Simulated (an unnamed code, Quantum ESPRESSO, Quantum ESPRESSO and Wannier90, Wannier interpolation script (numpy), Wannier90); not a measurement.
# NbRu: spin Hall conductivity from Wannier functions

Wanted: a Wannier model of NbRu with spin–orbit coupling and its spin Hall conductivity.

Main program and level: Quantum ESPRESSO and Wannier90; PBE, plane waves, spinors with spin–orbit coupling; Wannier interpolation.

**1. Starting point**

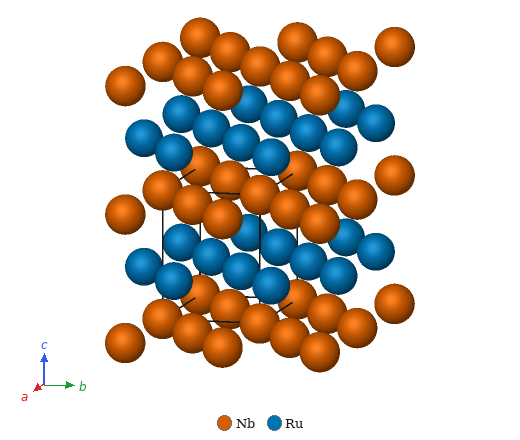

Start, viewed slightly off an axis; niobium orange, ruthenium blue. 2×2×2 cells are drawn. This picture shows the conventional cell, with its axes. Some periodic images of atoms are drawn too.

The cell is taken from the Materials Project. The cell comes from a database of computed structures and need not be a phase that has been made.

**2. Self-consistent run**

Without spin–orbit coupling the spin Hall conductivity of a non-magnetic crystal vanishes, so the run uses two-component states. It also sets the energy scale for the windows of the Wannier step.

scf.in

```
&control
  calculation = 'scf', prefix = 'w', outdir = './tmp', pseudo_dir = './pseudo'
/
&system
  ibrav = 0, nat = 2, ntyp = 2
  ecutwfc = 85
  occupations = 'smearing', smearing = 'mv', degauss = 0.009996
  nbnd = 55
  noncolin = .true., lspinorb = .true.
/
&electrons
  conv_thr = 1e-09, mixing_beta = 0.4, mixing_mode = 'plain', electron_maxstep = 100
/
CELL_PARAMETERS angstrom
 2.32893325 -1.63712500 0.00000000
 2.32893325 1.63712500 0.00000000
 -0.01448657 0.00000000 4.23708702
ATOMIC_SPECIES
 Nb 1.0 Nb.upf
 Ru 1.0 Ru.upf
ATOMIC_POSITIONS crystal
 Nb 0.00000000 0.00000000 0.00000000
 Ru 0.50000000 0.50000000 0.50000000
K_POINTS automatic
 8 8 5 0 0 0
```

Command:

```
$ OMP_NUM_THREADS=1 mpirun -n 2 pw.x -nk 2 -in scf.in > scf.out
```

Log:

```text
[excerpt: banner, timings and solver notes left out]
Program PWSCF v.7.5 starts
     bravais-lattice index     =            0
     lattice parameter (alat)  =       5.3796  a.u.
     unit-cell volume          =     218.0383 (a.u.)^3
     number of atoms/cell      =            2
     number of atomic types    =            2
     number of electrons       =        29.00
     number of Kohn-Sham states=           55
     kinetic-energy cutoff     =      85.0000  Ry
     charge density cutoff     =     340.0000  Ry
     scf convergence threshold =      1.0E-09
     mixing beta               =       0.4000
     number of iterations used =            8  plain     mixing
     Exchange-correlation= PBE
                           (   1   4   3   4   0   0   0)
     Non magnetic calculation with spin-orbit
     celldm(1)=   5.379619  celldm(2)=   0.000000  celldm(3)=   0.000000
     celldm(4)=   0.000000  celldm(5)=   0.000000  celldm(6)=   0.000000
     crystal axes: (cart. coord. in units of alat)
               a(1) = (   0.818096  -0.575081   0.000000 )
               a(2) = (   0.818096   0.575081   0.000000 )
               a(3) = (  -0.005089   0.000000   1.488383 )
     reciprocal axes: (cart. coord. in units 2 pi/alat)
               b(1) = (  0.611175 -0.869442  0.002090 )
               b(2) = (  0.611175  0.869442  0.002090 )
               b(3) = ( -0.000000  0.000000  0.671870 )
     PseudoPot. # 1 for Nb read from file:
     ./pseudo/Nb.upf
     Pseudo is Norm-conserving + core correction, Zval = 13.0
     Generated using ONCVPSP code by D. R. Hamann
     PseudoPot. # 2 for Ru read from file:
     ./pseudo/Ru.upf
     Pseudo is Norm-conserving + core correction, Zval = 16.0
     Generated using ONCVPSP code by D. R. Hamann
     atomic species   valence    mass     pseudopotential
     Nb               13.00     1.00000     Nb( 1.00)
     Ru               16.00     1.00000     Ru( 1.00)
      4 Sym. Ops., with inversion, found
   Cartesian axes
     site n.     atom                  positions (alat units)
         1        Nb     tau(   1) = (   0.0000000   0.0000000   0.0000000  )
         2        Ru     tau(   2) = (   0.8155519   0.0000000   0.7441916  )
     number of k points=    93  Marzari-Vanderbilt smearing, width (Ry)=  0.0100
                       cart. coord. in units 2pi/alat
        k(    1) = (   0.0000000   0.0000000   0.0000000), wk =   0.0031250
        k(    2) = (   0.0000000   0.0000000   0.1343740), wk =   0.0062500
[... cut ...]
   -21.4674 -21.4674 -12.4562 -12.4562 -10.5281 -10.5281 -10.1495 -10.1495
    14.9598  14.9598  15.0971  15.0971  15.1692  15.1692  16.2582  16.2582
    21.1848  21.1848  21.3671  21.3671  21.7337  21.7337  22.7024  22.7024
    23.7207  23.7207  24.5325  24.5325  25.6071  25.6071  28.1950  28.1950
    29.1849  29.1849  29.7417  29.7417  30.3548  30.3548  33.6240  33.6240
    37.0101  37.0101  38.3312  38.3312  40.0712  40.0719  40.4667
          k =-0.6112 0.0000 0.1323 (  2886 PWs)   bands (ev):
   -52.4230 -52.4230 -34.5969 -34.5969 -24.8615 -24.8615 -21.5210 -21.5210
   -21.4635 -21.4635 -12.4635 -12.4635 -10.5338 -10.5338 -10.1640 -10.1640
    15.2781  15.2781  15.4422  15.4422  15.5222  15.5222  16.6949  16.6949
    19.6005  19.6005  20.9082  20.9082  21.3841  21.3841  22.8948  22.8948
    23.1544  23.1544  24.4631  24.4631  25.5762  25.5762  28.6154  28.6154
    29.0807  29.0807  29.9668  29.9668  31.0209  31.0209  34.1673  34.1673
    36.2993  36.2993  38.5188  38.5188  39.8561  39.8561  41.5917
          k =-0.6112 0.0000 0.2667 (  2879 PWs)   bands (ev):
   -52.4229 -52.4229 -34.5986 -34.5986 -24.8590 -24.8590 -21.5189 -21.5189
   -21.4573 -21.4573 -12.4754 -12.4754 -10.5431 -10.5431 -10.1872 -10.1872
    15.9533  15.9533  16.3000  16.3000  16.4109  16.4109  17.8124  17.8124
    17.8289  17.8289  19.4215  19.4215  20.6532  20.6532  21.4137  21.4137
    21.9880  21.9880  25.5245  25.5245  26.6818  26.6818  28.0015  28.0015
    28.3697  28.3697  31.2866  31.2866  32.3819  32.3819  34.5740  34.5740
    35.1910  35.1910  38.5427  38.5427  38.9807  38.9807  41.7567
     the Fermi energy is    20.1794 ev
!    total energy              =    -326.73627650 Ry
     estimated scf accuracy    <          1.2E-10 Ry
     smearing contrib. (-TS)   =       0.00009113 Ry
     internal energy E=F+TS    =    -326.73636763 Ry
     The total energy is F=E-TS. E is the sum of the following terms:
     one-electron contribution =     -59.22540982 Ry
     hartree contribution      =      48.05358070 Ry
     xc contribution           =     -60.26442178 Ry
     ewald contribution        =    -255.30011673 Ry
     convergence has been achieved in  10 iterations
     XML data file, charge density, pseudopotentials, collected wavefunctions
     Called by init_run:
     Called by electrons:
     Called by c_bands:
     Called by *egterg:
     Called by h_psi:
                                        0.00s GPU  (    1882 calls)
     General routines
     Parallel routines
=------------------------------------------------------------------------------=
   JOB DONE.
=------------------------------------------------------------------------------=
=------------------------------------------------------------------------------=
   JOB DONE.
=------------------------------------------------------------------------------=
```

The job ended after 2.7 min (2 MPI ranks of Arm Neoverse V2, shared host; 5.4 min of CPU time).

This step gave:

* Fermi energy: 20.18 eV

The run, held to time reversal, converged; its Fermi energy lies at 20.18 eV on this program's zero.

**3. Reference path**

A path that lies mostly off the mesh serves as the test of the interpolation.

bands.in

```
&control
  calculation = 'bands', prefix = 'w', outdir = './tmp', pseudo_dir = './pseudo', verbosity = 'low'
/
&system
  ibrav = 0, nat = 2, ntyp = 2
  ecutwfc = 85
  occupations = 'smearing', smearing = 'mv', degauss = 0.009996
  nbnd = 55
  noncolin = .true., lspinorb = .true.
/
&electrons
  conv_thr = 1e-09, mixing_beta = 0.4, mixing_mode = 'plain', electron_maxstep = 100, diago_full_acc = .true.
/
CELL_PARAMETERS angstrom
 2.32893325 -1.63712500 0.00000000
 2.32893325 1.63712500 0.00000000
 -0.01448657 0.00000000 4.23708702
ATOMIC_SPECIES
 Nb 1.0 Nb.upf
 Ru 1.0 Ru.upf
ATOMIC_POSITIONS crystal
 Nb 0.00000000 0.00000000 0.00000000
 Ru 0.50000000 0.50000000 0.50000000
K_POINTS crystal_b
6
 0.00000000 0.00000000 0.00000000 10
 -0.37353633 0.37353633 -0.00000000 10
 -0.62646367 -0.37353633 0.00000000 10
 -0.50000000 -0.50000000 0.00000000 10
 0.00000000 0.00000000 0.00000000 10
 -0.50000000 -0.50000000 0.50000000 10
```

Command:

```
$ OMP_NUM_THREADS=1 mpirun -n 2 pw.x -nk 2 -in bands.in > bands.out
```

Log:

```text
[excerpt: banner, timings and solver notes left out]
[banner, memory and clock lines left out]
     bravais-lattice index     =            0
     lattice parameter (alat)  =       5.3796  a.u.
     unit-cell volume          =     218.0383 (a.u.)^3
     number of atoms/cell      =            2
     number of atomic types    =            2
     number of electrons       =        29.00
     number of Kohn-Sham states=           55
     kinetic-energy cutoff     =      85.0000  Ry
     charge density cutoff     =     340.0000  Ry
     Exchange-correlation= PBE
[...]
-52.4230 -52.4230 -34.5988 -34.5988 -24.8586 -24.8586 -21.5186 -21.5186
   -21.4563 -21.4563 -12.4774 -12.4774 -10.5446 -10.5446 -10.1911 -10.1911
    16.1027  16.1027  16.6303  16.6303  16.7263  16.7263  17.2778  17.2778
    18.1971  18.1971  19.1079  19.1079  20.1235  20.1235  21.4195  21.4195
    21.7539  21.7539  25.5163  25.5163  27.4389  27.4389  27.8232  27.8232
    27.9377  27.9377  31.3119  31.3119  33.5042  33.5042  33.5364  33.5364
    35.3679  35.3679  38.5338  38.5338  38.8443  38.8443  41.4949
     XML data file, pseudopotentials, collected wavefunctions
                                        0.00s GPU  (    1017 calls)
                                        0.00s GPU  (    1017 calls)
```

It took 65 s on 2 MPI ranks.

**4. States on the Wannier mesh**

This interface needs every point of a uniform mesh, without symmetry, and many empty states for the outer window.

nscf.in

```
&control
  calculation = 'nscf', prefix = 'w', outdir = './tmp', pseudo_dir = './pseudo', verbosity = 'low'
/
&system
  ibrav = 0, nat = 2, ntyp = 2
  ecutwfc = 85
  occupations = 'smearing', smearing = 'mv', degauss = 0.009996
  nbnd = 90
  noncolin = .true., lspinorb = .true.
  nosym = .true., noinv = .true.
/
&electrons
  conv_thr = 1e-09, mixing_beta = 0.4, mixing_mode = 'plain', electron_maxstep = 100, diago_full_acc = .true.
/
CELL_PARAMETERS angstrom
 2.32893325 -1.63712500 0.00000000
 2.32893325 1.63712500 0.00000000
 -0.01448657 0.00000000 4.23708702
ATOMIC_SPECIES
 Nb 1.0 Nb.upf
 Ru 1.0 Ru.upf
ATOMIC_POSITIONS crystal
 Nb 0.00000000 0.00000000 0.00000000
 Ru 0.50000000 0.50000000 0.50000000
K_POINTS crystal
75
 0.0000000000 0.0000000000 0.0000000000 0.01333333
 0.0000000000 0.0000000000 0.3333333333 0.01333333
 0.0000000000 0.0000000000 0.6666666667 0.01333333
 ... (the rest of the uniform mesh)
```

Command:

```
$ OMP_NUM_THREADS=1 mpirun -n 2 pw.x -nk 2 -in nscf.in > nscf.out
```

Log:

```text
[excerpt: banner, timings and solver notes left out]
[banner, memory and clock lines left out]
     bravais-lattice index     =            0
     lattice parameter (alat)  =       5.3796  a.u.
     unit-cell volume          =     218.0383 (a.u.)^3
     number of atoms/cell      =            2
     number of atomic types    =            2
     number of electrons       =        29.00
     number of Kohn-Sham states=           90
     kinetic-energy cutoff     =      85.0000  Ry
     charge density cutoff     =     340.0000  Ry
[...]
43.8901  43.8901  44.9008  44.9008  45.2528  45.2528  46.7571  46.7571
    49.6287  49.6287  50.1244  50.1244  51.2978  51.2978  51.7486  51.7486
    52.7265  52.7265  53.3164  53.3164  54.8336  54.8336  55.5313  55.5313
    55.6396  55.6396  56.8463  56.8463  59.8130  59.8130  61.7992  61.7992
    65.4484  65.4484
     the Fermi energy is    20.2393 ev
     (compare with:    20.1794 eV, computed in scf)
     XML data file, pseudopotentials, collected wavefunctions
                                        0.00s GPU  (    1441 calls)
                                        0.00s GPU  (    1441 calls)
```

The job ended after 3.6 min (2 MPI ranks; 7.2 min of CPU time).

**5. Overlaps, projections and spin matrices**

Overlaps between neighbouring points give spreads and the position operator; the spin matrices serve the spin current.

pw2wan.in

```
&inputpp
  outdir = './tmp', prefix = 'w', seedname = 'w'
  write_mmn = .true., write_amn = .true., write_spn = .true., spn_formatted = .true.
/
```

Command:

```
$ OMP_NUM_THREADS=1 mpirun -n 2 pw2wannier90.x -in pw2wan.in > pw2wannier90.out
```

Log:

```text
[excerpt: banner, timings and solver notes left out]
[banner, memory and clock lines left out]
     Reading nscf_save data
     ./tmp/w.save/
     IMPORTANT: XC functional enforced from input :
     Exchange-correlation= PBE
                           (   1   4   3   4   0   0   0)
     Any further DFT definition will be discarded
     Please, verify this is what you really want
     Reading collected, re-writing distributed wavefunctions
      Spin CASE ( non-collinear )
  Wannier mode is: standalone
  -----------------
  *** Reading nnkp
  -----------------
[...]
0.000000    0.000000    0.000000  1  1  1    1.000000
[... cut ...]
  *** Compute  A projections
  Number of local k points =       75
  AMN calculated
  ---------------
  *** Compute  M
  ---------------
  Number of local k points =       75
  MMN calculated
  ------------------
  *** Compute  Spin
  ------------------
  Number of local k points =       75
  SPIN calculated
  *** Orbital terms are not computed
  *** SHC terms are not computed
  ----------------
  *** Write bands
  ----------------
  *** Plot info is not printed
  *** Parity info is not printed
  ------------
  *** Stop pp
  ------------
     Internal routines:
     Internal routines:
```

The job ended after 57 s (2 MPI ranks).

**6. Wannier90**

The subspace is chosen for smoothness across the zone with the frozen states kept; with no localisation steps the functions are the projections of the trial orbitals on that subspace.

w.win

```
num_wann = 36
num_bands = 74
exclude_bands = 1-16
dis_win_max = 61.29
dis_froz_max = 23.18
dis_num_iter = 100
dis_conv_tol = 1e-7
dis_mix_ratio = 0.8
num_iter = 0
conv_tol = 1e-6
conv_window = 4
num_print_cycles = 50
guiding_centres = true
spinors = true
spn_formatted = true
write_u_matrices = true
begin projections
f=0.000000,0.000000,0.000000:s;p;d
f=0.500000,0.500000,0.500000:s;p;d
end projections
begin unit_cell_cart
ang
 2.32893325 -1.63712500 0.00000000
 2.32893325 1.63712500 0.00000000
 -0.01448657 0.00000000 4.23708702
end unit_cell_cart
begin atoms_frac
Nb 0.00000000 0.00000000 0.00000000
Ru 0.50000000 0.50000000 0.50000000
end atoms_frac
mp_grid = 5 5 3
begin kpoints
 0.0000000000 0.0000000000 0.0000000000
 0.0000000000 0.0000000000 0.3333333333
 0.0000000000 0.0000000000 0.6666666667
 ... (the rest of the uniform mesh)
end kpoints
```

Command:

```
$ OMP_NUM_THREADS=1 mpirun -n 2 wannier90.x w > wannier90.out
```

Log:

```text
[excerpt: banners, tables of k-points and intermediate centres left out]
                                    SYSTEM
                                    ------
                              Lattice Vectors (Ang)
                    a_1     2.328933  -1.637125   0.000000
                    a_2     2.328933   1.637125   0.000000
                    a_3    -0.014487   0.000000   4.237087
                   Unit Cell Volume:      32.30995  (Ang^3)
                        Reciprocal-Space Vectors (Ang^-1)
                    b_1     1.348941  -1.918969   0.004612
                    b_2     1.348941   1.918969   0.004612
                    b_3    -0.000000   0.000000   1.482902
 *----------------------------------------------------------------------------*
 |   Site       Fractional Coordinate          Cartesian Coordinate (Ang)     |
 +----------------------------------------------------------------------------+
 | nb   1   0.00000   0.00000   0.00000   |    0.00000   0.00000   0.00000    |
 | ru   1   0.50000   0.50000   0.50000   |    2.32169   0.00000   2.11854    |
 *----------------------------------------------------------------------------*
                                ------------
                                K-POINT GRID
[... cut ...]
  WF centre and spread   18  (  0.000000,  0.000000, -0.000000 )     0.98995789
  WF centre and spread   19  (  2.321690, -0.000000,  2.118544 )     1.97691188
  WF centre and spread   20  (  2.321690,  0.000000,  2.118544 )     1.97691188
  WF centre and spread   21  (  2.321690, -0.000000,  2.118544 )     2.06447544
  WF centre and spread   22  (  2.321690,  0.000000,  2.118544 )     2.06447544
  WF centre and spread   23  (  2.321690, -0.000000,  2.118544 )     1.98271573
  WF centre and spread   24  (  2.321690, -0.000000,  2.118544 )     1.98271573
  WF centre and spread   25  (  2.321690,  0.000000,  2.118544 )     2.07887270
  WF centre and spread   26  (  2.321690, -0.000000,  2.118544 )     2.07887270
  WF centre and spread   27  (  2.321690, -0.000000,  2.118544 )     0.82704438
  WF centre and spread   28  (  2.321690,  0.000000,  2.118544 )     0.82704438
  WF centre and spread   29  (  2.321690, -0.000000,  2.118544 )     0.84585682
  WF centre and spread   30  (  2.321690,  0.000000,  2.118544 )     0.84585682
  WF centre and spread   31  (  2.321690,  0.000000,  2.118544 )     0.82754794
  WF centre and spread   32  (  2.321690,  0.000000,  2.118544 )     0.82754794
  WF centre and spread   33  (  2.321690, -0.000000,  2.118544 )     0.84810389
  WF centre and spread   34  (  2.321690, -0.000000,  2.118544 )     0.84810389
  WF centre and spread   35  (  2.321690, -0.000000,  2.118544 )     0.81699081
  WF centre and spread   36  (  2.321690, -0.000000,  2.118544 )     0.81699081
  Sum of centres and spreads ( 41.790419, -0.000000, 38.133783 )    53.38580383
         Spreads (Ang^2)       Omega I      =    31.483761111
        ================       Omega D      =     0.000443530
                               Omega OD     =    21.901599206
    Final Spread (Ang^2)       Omega Total  =    53.385803847
 Writing checkpoint file w.chk... done
 *---------------------------------------------------------------------------*
 |                               PLOTTING                                    |
 *---------------------------------------------------------------------------*
 *===========================================================================*
 *===========================================================================*
 All done: wannier90 exiting
```

Wannier90's subspace iteration was stopped at its cap, which is common practice; the check of the interpolation is the first test of the model.

Read from the output:

- gauge-invariant spread: 31.48 Å²
- diagonal spread: 4.44e-4 Å²
- off-diagonal spread: 21.90 Å²
- total spread: 53.39 Å²

(Continued in part 2 of 2.)

[Logs and program files are shortened in this print: banners, set-up blocks, solver, clock and traceback lines can be left out without a mark of their own.]

[Logs are printed without paths, hosts, clocks, repeated set-up lines and the standing remarks that a program may print on its own settings, such as how far it seeks lower states.]

[Hosts, paths, dates, database ids (printed as entryN), source tags and the programs' standing remarks are cut or masked in the printed files.]

[Where a cell is said to come from a database of computed structures, the database is the Materials Project.]

[Lattice constants of own cells that a recipe calls measured were typed without a cited source.]
